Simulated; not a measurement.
# H: energy and stress against strain

The task, for H: strain the cell along the Voigt pattern (0, 0, 0, 0, 1, 0).

Method: DFT PBE+D3(BJ), scalar-relativistic, plane waves, PAW.

## (1) The structure to begin with

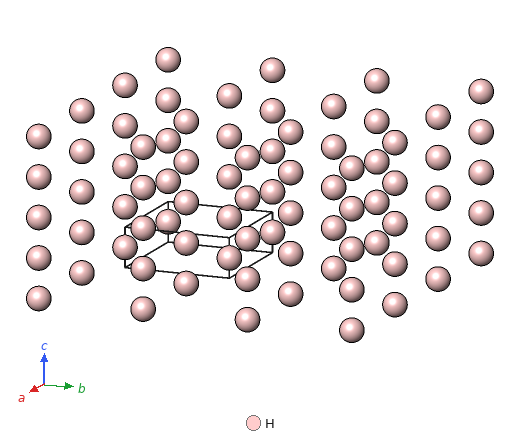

Start, viewed slightly off an axis; hydrogen pink. 3×3×5 cells are drawn. Atoms on the faces are drawn again on the opposite ones.

Structure file:

```
CELL_PARAMETERS angstrom
2.64964 0.00000 0.00000
0.00000 2.64964 0.00000
0.00000 0.00000 0.98049
ATOMIC_POSITIONS crystal
H 0.00000 0.00000 0.50000
```

It goes back to an entry of the Materials Project, which need not be the stable form.

The cell is taken as given, not relaxed at this level.

## (2) The undisturbed cell

The input, input.yaml:

```yaml
crystal:
  lattice:
    - [2.6496387389, 0.0, 0.0]
    - [0.0, 2.6496387389, 0.0]
    - [0.0, 0.0, 0.98049292]
  atoms:
    - { symbol: H, position: [0.0, 0.0, 0.5] }
basis:
  ecutwfc: 420
kpoints:
  mp_grid: { grid: [10, 10, 26] }
hamiltonian:
  xc: pbe
  dispersion: d3bj
scf:
  occupations: { method: gaussian, width: 0.05 }
output:
  forces: true
  stress: true
  eigenvalues: true
```

Run with:

```
> dft run input.yaml --threads 1 --pin off --max-ram 1228MiB --backend cpu --events-out ev --progress --plain --runs-dir out
```

Log:

```text
Warning: RAYON_NUM_THREADS=1 ignored (pool sized by the plan → 1); use --threads N
Engine: dft, x86_64-unknown-linux-gnu
Pseudopotentials: kind: paw
Pseudopotential: H, paw, valence charge 1, recommended cutoff 420 eV (normal), H.paw
Functional definition: PBE
  parameter kappa = 0.804
  parameter beta = 0.06672455060314922
  exchange = pbe_x(kappa = kappa, mu = beta*pi^2/3)
  correlation = pbe_c(beta = beta)
Crystal: 1 atoms, lattice volume = 6.884 Å³
Basis set: ecut = 420 eV, 135 PW (Γ), exchange–correlation on 36×36×16 points (8 copies of the dense FFT grid, shifted against one another)
Bands: 5, of which v1, the nominal top of the filled ones, is band 1 counted from 1 (0 counted from 0)
Symmetry: 16 space group operations
Space group: P4/mmm (ITA 123), of the structure as read, at distance tolerance 1.9e-5 Å
k-points: 294 of 2600
Non-local potential: H, projectors of the file, l = 0: 2, l = 1: 1
PAW form: soft (Blöchl's): semilocal exchange-correlation on the pseudo side does not see the compensation charge
PAW one-centre angular grid: H, 110 points (default); XC on 64 Gauss nodes
Initial density: superposition of atomic densities (neutral atoms: chi_scale 0, normalization atom), corrected by the library's trained network
Initial wavefunctions: pseudopotential atomic-orbital guess
Functional: x = pbe(κ = 0.804, μ = 0.2195149727645171), c = pbe(β = 0.06672455060314922)
SCF iter   1: F=—  HF=-15.575527 eV  |F-HF|=—  |Δ(HF+E_count)|=         —  Δρ=8.25e-3  dr2=4.94e-3  ethr=1.77e-3  ⟨swp⟩=5.1  Hψ=14391  notcnv=0
preconditioner: auto → none  [insulator: Δε(μ)=0.439 eV  Ē_g=31.916 eV  σ=0.050 eV  W_gap=1.00  n_scr=0 (ndim 8)  ℏωp=14.2 eV  f_vac=0.000  D(μ)=0.00/eV (n_scr^D=0)  ε∞_Penn≈1.2]
SCF iter   2: F=—  HF=-15.575361 eV  |F-HF|=—  |Δ(HF+E_count)|=   1.66e-4  Δρ=3.62e-3  dr2=1.00e-3  ethr=4.94e-4  ⟨swp⟩=2.0  Hψ=4900  notcnv=0
SCF iter   3: F=—  HF=-15.575559 eV  |F-HF|=—  |Δ(HF+E_count)|=   1.99e-4  Δρ=2.88e-4  dr2=2.38e-6  ethr=1.00e-4  ⟨swp⟩=2.3  Hψ=3970  notcnv=0
SCF iter   4: F=—  HF=-15.575534 eV  |F-HF|=—  |Δ(HF+E_count)|=   2.55e-5  Δρ=4.14e-5  dr2=1.09e-7  ethr=2.38e-7  ⟨swp⟩=1.6  Hψ=2895  notcnv=0
iter 5 did not close the SCF: its close was put off for the readings that it lacked (scf_convergence_deferred on its scf_iter line)
SCF iter   5: F=-15.575534 eV  HF=-15.575534 eV  |F-HF|=9.80e-10  |Δ(HF+E_count)|=   2.13e-8  Δρ=3.18e-6  dr2=4.82e-10  ethr=1.09e-8  ⟨swp⟩=1.0  Hψ=2652  notcnv=0
SCF iter   6: F=-15.575534 eV  HF=-15.575534 eV  |F-HF|=2.35e-12  |Δ(HF+E_count)|=   1.20e-9  Δρ=2.27e-7  dr2=3.82e-12  ethr=4.82e-11  ⟨swp⟩=1.2  Hψ=5613  notcnv=0
SCF 1 converged in 6 iterations: F = -15.575534 eV  dr2 = 3.82e-12
SCF converged after 6 iterations
Free energy (F): -15.575534 eV
Harris-Foulkes:  -15.575534 eV  (|F-HF|=2.35e-12)
Internal energy: -15.575534 eV  (E = F + TS)
E sigma→0 (E₀):  -15.575534 eV
Fermi energy:    -1.123899 eV
--- Per-component energies (eV) ---
  E_band       = -7.623802
  E_kinetic    = 13.380701
  E_local      = -18.924902  (includes V_loc(G=0)·N_el)
  E_nonlocal   = 1.515194
  E_hartree    = 4.213414
  E_xc         = -8.845692
  E_vxc        = -11.410803  (∫ρ·V_xc dr)
  E_paw        = -0.490941  (= ΣΔE_a)
  E_vpaw       = -0.609561  (= ΣTr[D̂ρ^β])
  E_aug_tail   = -0.001251  (compensation charges beyond the density's cutoff)
  E_ewald      = -6.349418
  E_disp       = -0.072638  (pairwise vdW)
  E_smearing   = -0.000000  (= −TS)
  E_closure    = 0.000000  (closes the sum)
  Σ components = -15.575534   (vs F -15.575534, Δ=0.00e0)
--- Forces (eV/Å), atoms counted from 1 ---
  atom   1  H      0.00000000     0.00000000     0.00000000
  max |Σ_I F_I| component: 3.47e-33 eV/Å
--- Stress (GPa, compression-positive) ---
        0.724263       0.000000       0.000000
        0.000000       0.724263       0.000000
        0.000000       0.000000       2.212737
  P = ⅓ Tr σ = 1.2204 GPa (12.204 kbar)
--- Band table (eV; the first three rows and the last of 294) ---
  k-point 0: bands = ["-12.1307", "8.7511", "14.5609", "14.5609", "17.6094"]
  k-point 1: bands = ["-11.9012", "8.9807", "14.7921", "14.7921", "17.8409"]
  k-point 2: bands = ["-11.2130", "9.6688", "15.4853", "15.4853", "18.5352"]
  k-point 293: bands = ["24.4501", "34.5641", "44.2807", "44.2807", "44.7674"]
```

It took 1.5 s on 1 thread of an x86-64 CPU, shared host; peak memory 0.34 GiB.

The reference gives a free energy of -15.5755 eV, pressure 1.22 GPa, largest force 0.000 eV/Å and gap on the mesh none (metal).

## (3) Next: energy and stress against strain

The cell is strained by ε times the Voigt pattern (0, 0, 0, 0, 1, 0) (xx, yy, zz, yz, xz, xy; engineering shear), with fractional coordinates fixed (clamped ions). The stress on the pattern is the sum of the stress components weighted by it, tension positive.

## (4) Point ε = -0.0200

input.yaml: that of step 2 with these lines changed.

```diff
@@ -2,5 +2,5 @@
   lattice:
-    - [2.6496387389, 0.0, 0.0]
+    - [2.6496387389, 0.0, -0.0264963874]
     - [0.0, 2.6496387389, 0.0]
-    - [0.0, 0.0, 0.98049292]
+    - [-0.0098049292, 0.0, 0.98049292]
   atoms:
```

Run with:

```
> dft run input.yaml --threads 1 --pin off --max-ram 1228MiB --backend cpu --events-out ev --progress --plain --runs-dir out
```

Log:

```text
Warning: RAYON_NUM_THREADS=1 ignored (pool sized by the plan → 1); use --threads N
[... 8 set-up lines as earlier in the session ...]
Crystal: 1 atoms, lattice volume = 6.883 Å³
Basis set: ecut = 420 eV, 135 PW (Γ), exchange–correlation on 36×36×16 points (8 copies of the dense FFT grid, shifted against one another)
Bands: 5, of which v1, the nominal top of the filled ones, is band 1 counted from 1 (0 counted from 0)
Symmetry: 4 space group operations
Space group: P2/m (ITA 10), of the structure as read, at distance tolerance 1.9e-5 Å
k-points: 792 of 2600
[... 6 set-up lines as earlier in the session ...]
SCF iter   1: F=—  HF=-15.575509 eV  |F-HF|=—  |Δ(HF+E_count)|=         —  Δρ=8.25e-3  dr2=4.94e-3  ethr=1.77e-3  ⟨swp⟩=5.0  Hψ=37619  notcnv=0
preconditioner: auto → none  [insulator: Δε(μ)=0.440 eV  Ē_g=31.913 eV  σ=0.050 eV  W_gap=1.00  n_scr=0 (ndim 8)  ℏωp=14.2 eV  f_vac=0.000  D(μ)=0.00/eV (n_scr^D=0)  ε∞_Penn≈1.2]
SCF iter   2: F=—  HF=-15.575346 eV  |F-HF|=—  |Δ(HF+E_count)|=   1.63e-4  Δρ=3.62e-3  dr2=9.99e-4  ethr=4.94e-4  ⟨swp⟩=2.0  Hψ=13240  notcnv=0
SCF iter   3: F=—  HF=-15.575545 eV  |F-HF|=—  |Δ(HF+E_count)|=   1.99e-4  Δρ=2.88e-4  dr2=2.37e-6  ethr=9.99e-5  ⟨swp⟩=2.3  Hψ=10720  notcnv=0
SCF iter   4: F=—  HF=-15.575519 eV  |F-HF|=—  |Δ(HF+E_count)|=   2.55e-5  Δρ=4.09e-5  dr2=1.07e-7  ethr=2.37e-7  ⟨swp⟩=1.5  Hψ=7730  notcnv=0
iter 5 did not close the SCF: its close was put off for the readings that it lacked (scf_convergence_deferred on its scf_iter line)
SCF iter   5: F=-15.575519 eV  HF=-15.575519 eV  |F-HF|=9.84e-10  |Δ(HF+E_count)|=   2.14e-8  Δρ=3.08e-6  dr2=4.61e-10  ethr=1.07e-8  ⟨swp⟩=1.0  Hψ=7129  notcnv=0
SCF iter   6: F=-15.575519 eV  HF=-15.575519 eV  |F-HF|=2.53e-12  |Δ(HF+E_count)|=   1.20e-9  Δρ=2.19e-7  dr2=3.56e-12  ethr=4.61e-11  ⟨swp⟩=1.0  Hψ=13308  notcnv=0
SCF 1 converged in 6 iterations: F = -15.575519 eV  dr2 = 3.56e-12
SCF converged after 6 iterations
Free energy (F): -15.575519 eV
Harris-Foulkes:  -15.575519 eV  (|F-HF|=2.53e-12)
Internal energy: -15.575519 eV  (E = F + TS)
E sigma→0 (E₀):  -15.575519 eV
Fermi energy:    -1.123548 eV
--- Per-component energies (eV) ---
  E_band       = -7.623258
  E_kinetic    = 13.380210
  E_local      = -18.921904  (includes V_loc(G=0)·N_el)
  E_nonlocal   = 1.515042
  E_hartree    = 4.212354
  E_xc         = -8.845532
  E_vxc        = -11.410600  (∫ρ·V_xc dr)
  E_paw        = -0.490891  (= ΣΔE_a)
  E_vpaw       = -0.609500  (= ΣTr[D̂ρ^β])
  E_aug_tail   = -0.001208  (compensation charges beyond the density's cutoff)
  E_ewald      = -6.350936
  E_disp       = -0.072654  (pairwise vdW)
  E_smearing   = -0.000000  (= −TS)
  E_closure    = -0.000000  (closes the sum)
  Σ components = -15.575519   (vs F -15.575519, Δ=0.00e0)
--- Forces (eV/Å), atoms counted from 1 ---
  atom   1  H      0.00000000     0.00000000     0.00000000
  max |Σ_I F_I| component: 3.27e-32 eV/Å
--- Stress (GPa, compression-positive) ---
        0.727520      -0.000000      -0.014476
       -0.000000       0.723933      -0.000000
       -0.014476      -0.000000       2.190169
  P = ⅓ Tr σ = 1.2139 GPa (12.139 kbar)
--- Band table (eV; the first three rows and the last of 792) ---
  k-point 0: bands = ["-12.1304", "8.7535", "14.5608", "14.5664", "17.6121"]
  k-point 1: bands = ["-11.9010", "8.9824", "14.7918", "14.7968", "17.8449"]
  k-point 2: bands = ["-11.2126", "9.6693", "15.4854", "15.4884", "18.5432"]
  k-point 791: bands = ["24.4420", "34.5425", "44.2070", "44.3267", "44.6813"]
```

It took 3.6 s on 1 thread of an x86-64 CPU, shared host; peak memory 0.37 GiB.

## (5) Point ε = 0.0150

input.yaml: that of step 4 with these lines changed.

```diff
@@ -2,5 +2,5 @@
   lattice:
-    - [2.6496387389, 0.0, -0.0264963874]
+    - [2.6496387389, 0.0, 0.0198722905]
     - [0.0, 2.6496387389, 0.0]
-    - [-0.0098049292, 0.0, 0.98049292]
+    - [0.0073536969, 0.0, 0.98049292]
   atoms:
```

Run with:

```
> dft run input.yaml --threads 1 --pin off --max-ram 1228MiB --backend cpu --events-out ev --progress --plain --runs-dir out
```

Log:

```text
[... 29 lines left out ...]
SCF 1 converged in 6 iterations: F = -15.575512 eV  dr2 = 3.12e-12
SCF converged after 6 iterations
Free energy (F): -15.575512 eV
Harris-Foulkes:  -15.575512 eV  (|F-HF|=2.27e-12)
Internal energy: -15.575512 eV  (E = F + TS)
E sigma→0 (E₀):  -15.575512 eV
Fermi energy:    -1.123553 eV
--- Per-component energies (eV) ---
  E_band       = -7.623491
  E_kinetic    = 13.380428
  E_local      = -18.923150  (includes V_loc(G=0)·N_el)
  E_nonlocal   = 1.515034
  E_hartree    = 4.212807
  E_xc         = -8.845611
  E_vxc        = -11.410700  (∫ρ·V_xc dr)
  E_paw        = -0.490893  (= ΣΔE_a)
  E_vpaw       = -0.609502  (= ΣTr[D̂ρ^β])
  E_aug_tail   = -0.001208  (compensation charges beyond the density's cutoff)
  E_ewald      = -6.350272
  E_disp       = -0.072647  (pairwise vdW)
  E_smearing   = -0.000000  (= −TS)
  E_closure    = -0.000000  (closes the sum)
  Σ components = -15.575512   (vs F -15.575512, Δ=0.00e0)
--- Forces (eV/Å), atoms counted from 1 ---
  atom   1  H      0.00000000     0.00000000     0.00000000
  max |Σ_I F_I| component: 0.00e0 eV/Å
--- Stress (GPa, compression-positive) ---
        0.725506       0.000000       0.011655
        0.000000       0.723687       0.000000
        0.011655       0.000000       2.198785
  P = ⅓ Tr σ = 1.2160 GPa (12.160 kbar)
--- Band table (eV; the first three rows and the last of 792) ---
  k-point 0: bands = ["-12.1306", "8.7525", "14.5608", "14.5640", "17.6110"]
  k-point 1: bands = ["-11.9012", "8.9815", "14.7918", "14.7946", "17.8431"]
  k-point 2: bands = ["-11.2128", "9.6691", "15.4853", "15.4870", "18.5397"]
  k-point 791: bands = ["24.4455", "34.5519", "44.2388", "44.3066", "44.7182"]
```

It took 2.6 s on 1 thread of an x86-64 CPU, shared host; peak memory 0.38 GiB.

## (6) ε = -0.0100

input.yaml: that of step 5 with these lines changed.

```diff
@@ -2,5 +2,5 @@
   lattice:
-    - [2.6496387389, 0.0, 0.0198722905]
+    - [2.6496387389, 0.0, -0.0132481937]
     - [0.0, 2.6496387389, 0.0]
-    - [0.0073536969, 0.0, 0.98049292]
+    - [-0.0049024646, 0.0, 0.98049292]
   atoms:
```

Run with:

```
> dft run input.yaml --threads 1 --pin off --max-ram 1228MiB --backend cpu --events-out ev --progress --plain --runs-dir out
```

Log:

```text
Warning: RAYON_NUM_THREADS=1 ignored (pool sized by the plan → 1); use --threads N
[... 8 set-up lines as earlier in the session ...]
Crystal: 1 atoms, lattice volume = 6.883 Å³
Basis set: ecut = 420 eV, 135 PW (Γ), exchange–correlation on 36×36×16 points (8 copies of the dense FFT grid, shifted against one another)
Bands: 5, of which v1, the nominal top of the filled ones, is band 1 counted from 1 (0 counted from 0)
[... 2 set-up lines as earlier in the session ...]
k-points: 792 of 2600
[... 6 set-up lines as earlier in the session ...]
SCF iter   1: F=—  HF=-15.575509 eV  |F-HF|=—  |Δ(HF+E_count)|=         —  Δρ=8.25e-3  dr2=4.95e-3  ethr=1.77e-3  ⟨swp⟩=5.0  Hψ=37591  notcnv=0
preconditioner: auto → none  [insulator: Δε(μ)=0.438 eV  Ē_g=31.915 eV  σ=0.050 eV  W_gap=1.00  n_scr=0 (ndim 8)  ℏωp=14.2 eV  f_vac=0.000  D(μ)=0.00/eV (n_scr^D=0)  ε∞_Penn≈1.2]
SCF iter   2: F=—  HF=-15.575346 eV  |F-HF|=—  |Δ(HF+E_count)|=   1.63e-4  Δρ=3.62e-3  dr2=9.98e-4  ethr=4.95e-4  ⟨swp⟩=2.0  Hψ=13236  notcnv=0
SCF iter   3: F=—  HF=-15.575545 eV  |F-HF|=—  |Δ(HF+E_count)|=   1.99e-4  Δρ=2.86e-4  dr2=2.34e-6  ethr=9.98e-5  ⟨swp⟩=2.3  Hψ=10722  notcnv=0
SCF iter   4: F=—  HF=-15.575519 eV  |F-HF|=—  |Δ(HF+E_count)|=   2.55e-5  Δρ=3.91e-5  dr2=9.82e-8  ethr=2.34e-7  ⟨swp⟩=1.5  Hψ=7753  notcnv=0
iter 5 did not close the SCF: its close was put off for the readings that it lacked (scf_convergence_deferred on its scf_iter line)
SCF iter   5: F=-15.575519 eV  HF=-15.575519 eV  |F-HF|=1.01e-9  |Δ(HF+E_count)|=   1.82e-8  Δρ=2.76e-6  dr2=3.49e-10  ethr=9.82e-9  ⟨swp⟩=1.0  Hψ=7158  notcnv=0
SCF iter   6: F=-15.575519 eV  HF=-15.575519 eV  |F-HF|=2.07e-12  |Δ(HF+E_count)|=   1.20e-9  Δρ=2.01e-7  dr2=2.99e-12  ethr=3.49e-11  ⟨swp⟩=1.0  Hψ=13324  notcnv=0
SCF 1 converged in 6 iterations: F = -15.575519 eV  dr2 = 2.99e-12
SCF converged after 6 iterations
Free energy (F): -15.575519 eV
Harris-Foulkes:  -15.575519 eV  (|F-HF|=2.07e-12)
Internal energy: -15.575519 eV  (E = F + TS)
E sigma→0 (E₀):  -15.575519 eV
Fermi energy:    -1.123252 eV
--- Per-component energies (eV) ---
  E_band       = -7.623662
  E_kinetic    = 13.380580
  E_local      = -18.924092  (includes V_loc(G=0)·N_el)
  E_nonlocal   = 1.515097
  E_hartree    = 4.213140
  E_xc         = -8.845658
  E_vxc        = -11.410761  (∫ρ·V_xc dr)
  E_paw        = -0.490913  (= ΣΔE_a)
  E_vpaw       = -0.609526  (= ΣTr[D̂ρ^β])
  E_aug_tail   = -0.001233  (compensation charges beyond the density's cutoff)
  E_ewald      = -6.349798
  E_disp       = -0.072642  (pairwise vdW)
  E_smearing   = -0.000000  (= −TS)
  E_closure    = -0.000000  (closes the sum)
  Σ components = -15.575519   (vs F -15.575519, Δ=0.00e0)
--- Forces (eV/Å), atoms counted from 1 ---
  atom   1  H      0.00000000     0.00000000    -0.00000000
  max |Σ_I F_I| component: 2.47e-32 eV/Å
--- Stress (GPa, compression-positive) ---
        0.724858      -0.000000      -0.008109
       -0.000000       0.723993      -0.000000
       -0.008109      -0.000000       2.206250
  P = ⅓ Tr σ = 1.2184 GPa (12.184 kbar)
--- Band table (eV; the first three rows and the last of 792) ---
  k-point 0: bands = ["-12.1307", "8.7517", "14.5608", "14.5622", "17.6101"]
  k-point 1: bands = ["-11.9012", "8.9810", "14.7920", "14.7931", "17.8419"]
  k-point 2: bands = ["-11.2129", "9.6689", "15.4853", "15.4860", "18.5372"]
  k-point 791: bands = ["24.4480", "34.5587", "44.2619", "44.2922", "44.7453"]
```

Wall time 2.3 s (1 thread of an x86-64 CPU, shared host); peak memory 0.38 GiB.

## (7) Point ε = 0.0050

input.yaml: that of step 6 with these lines changed.

```diff
@@ -2,5 +2,5 @@
   lattice:
-    - [2.6496387389, 0.0, -0.0132481937]
+    - [2.6496387389, 0.0, 0.0066240968]
     - [0.0, 2.6496387389, 0.0]
-    - [-0.0049024646, 0.0, 0.98049292]
+    - [0.0024512323, 0.0, 0.98049292]
   atoms:
```

Run with:

```
> dft run input.yaml --threads 1 --pin off --max-ram 1228MiB --backend cpu --events-out ev --progress --plain --runs-dir out
```

Log:

```text
Warning: RAYON_NUM_THREADS=1 ignored (pool sized by the plan → 1); use --threads N
[... 8 set-up lines as earlier in the session ...]
Crystal: 1 atoms, lattice volume = 6.884 Å³
Basis set: ecut = 420 eV, 135 PW (Γ), exchange–correlation on 36×36×16 points (8 copies of the dense FFT grid, shifted against one another)
Bands: 5, of which v1, the nominal top of the filled ones, is band 1 counted from 1 (0 counted from 0)
[... 2 set-up lines as earlier in the session ...]
k-points: 792 of 2600
[... 6 set-up lines as earlier in the session ...]
SCF iter   1: F=—  HF=-15.575512 eV  |F-HF|=—  |Δ(HF+E_count)|=         —  Δρ=8.25e-3  dr2=4.95e-3  ethr=1.77e-3  ⟨swp⟩=4.9  Hψ=37556  notcnv=0
preconditioner: auto → none  [insulator: Δε(μ)=0.437 eV  Ē_g=31.916 eV  σ=0.050 eV  W_gap=1.00  n_scr=0 (ndim 8)  ℏωp=14.2 eV  f_vac=0.000  D(μ)=0.00/eV (n_scr^D=0)  ε∞_Penn≈1.2]
SCF iter   2: F=—  HF=-15.575349 eV  |F-HF|=—  |Δ(HF+E_count)|=   1.63e-4  Δρ=3.62e-3  dr2=9.98e-4  ethr=4.95e-4  ⟨swp⟩=2.0  Hψ=13236  notcnv=0
SCF iter   3: F=—  HF=-15.575548 eV  |F-HF|=—  |Δ(HF+E_count)|=   1.99e-4  Δρ=2.86e-4  dr2=2.34e-6  ethr=9.98e-5  ⟨swp⟩=2.3  Hψ=10722  notcnv=0
SCF iter   4: F=—  HF=-15.575523 eV  |F-HF|=—  |Δ(HF+E_count)|=   2.55e-5  Δρ=3.88e-5  dr2=9.70e-8  ethr=2.34e-7  ⟨swp⟩=1.5  Hψ=7763  notcnv=0
iter 5 did not close the SCF: its close was put off for the readings that it lacked (scf_convergence_deferred on its scf_iter line)
SCF iter   5: F=-15.575523 eV  HF=-15.575523 eV  |F-HF|=1.01e-9  |Δ(HF+E_count)|=   1.77e-8  Δρ=2.71e-6  dr2=3.34e-10  ethr=9.70e-9  ⟨swp⟩=1.0  Hψ=7164  notcnv=0
SCF iter   6: F=-15.575523 eV  HF=-15.575523 eV  |F-HF|=2.05e-12  |Δ(HF+E_count)|=   1.20e-9  Δρ=1.97e-7  dr2=2.88e-12  ethr=3.34e-11  ⟨swp⟩=1.0  Hψ=13377  notcnv=0
SCF 1 converged in 6 iterations: F = -15.575523 eV  dr2 = 2.88e-12
SCF converged after 6 iterations
Free energy (F): -15.575523 eV
Harris-Foulkes:  -15.575523 eV  (|F-HF|=2.05e-12)
Internal energy: -15.575523 eV  (E = F + TS)
E sigma→0 (E₀):  -15.575523 eV
Fermi energy:    -1.123248 eV
--- Per-component energies (eV) ---
  E_band       = -7.623764
  E_kinetic    = 13.380674
  E_local      = -18.924639  (includes V_loc(G=0)·N_el)
  E_nonlocal   = 1.515124
  E_hartree    = 4.213339
  E_xc         = -8.845690
  E_vxc        = -11.410800  (∫ρ·V_xc dr)
  E_paw        = -0.490921  (= ΣΔE_a)
  E_vpaw       = -0.609537  (= ΣTr[D̂ρ^β])
  E_aug_tail   = -0.001257  (compensation charges beyond the density's cutoff)
  E_ewald      = -6.349513
  E_disp       = -0.072639  (pairwise vdW)
  E_smearing   = -0.000000  (= −TS)
  E_closure    = -0.000000  (closes the sum)
  Σ components = -15.575523   (vs F -15.575523, Δ=0.00e0)
--- Forces (eV/Å), atoms counted from 1 ---
  atom   1  H      0.00000000     0.00000000     0.00000000
  max |Σ_I F_I| component: 0.00e0 eV/Å
--- Stress (GPa, compression-positive) ---
        0.723973      -0.000000       0.003940
       -0.000000       0.723774      -0.000000
        0.003940      -0.000000       2.210587
  P = ⅓ Tr σ = 1.2194 GPa (12.194 kbar)
--- Band table (eV; the first three rows and the last of 792) ---
  k-point 0: bands = ["-12.1307", "8.7513", "14.5608", "14.5612", "17.6096"]
  k-point 1: bands = ["-11.9012", "8.9808", "14.7921", "14.7924", "17.8411"]
  k-point 2: bands = ["-11.2130", "9.6688", "15.4853", "15.4855", "18.5357"]
  k-point 791: bands = ["24.4495", "34.5627", "44.2760", "44.2836", "44.7618"]
```

It took 2.2 s on 1 thread of an x86-64 CPU, shared host; peak memory 0.38 GiB.

(Continued in part 2 of 2.)
